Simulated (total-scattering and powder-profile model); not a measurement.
# Peak widths in the powder pattern of TiRu: size and strain

TiRu, cubic, space group Pm3̄m (No. 221), a = 3.067 Å. The lines were simulated for X-rays of 0.6887 Å with everything equal but the crystallites: large ones, ones of 30 nm and 5 nm, and ones with a microstrain of 0.4 %. The left panel shows the shape that the simulation gives one line, without its neighbours; the right one shows the widths of all lines.

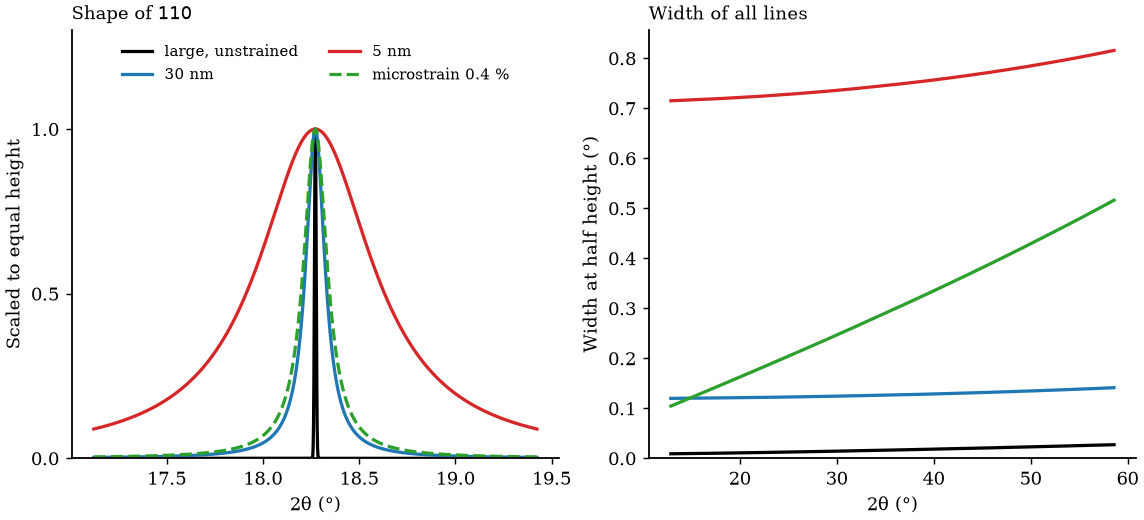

(110) at 18.3° is 0.010° wide for large, unstrained crystallites, which is the instrument's share, and 0.720° for crystallites of 5 nm. Scherrer's formula D = 0.9λ/(β cos θ), with the difference of 0.709° as β, gives 5.1 nm, close to the 5 nm put in. Microstrain, a spread of the lattice constants, broadens lines by 4ε tan θ and so acts most at high angles (0.104° to 0.516° wide over this range at 0.4 %), while the size broadens them by 1/cos θ, nearly evenly at low angles. That difference tells the two apart.
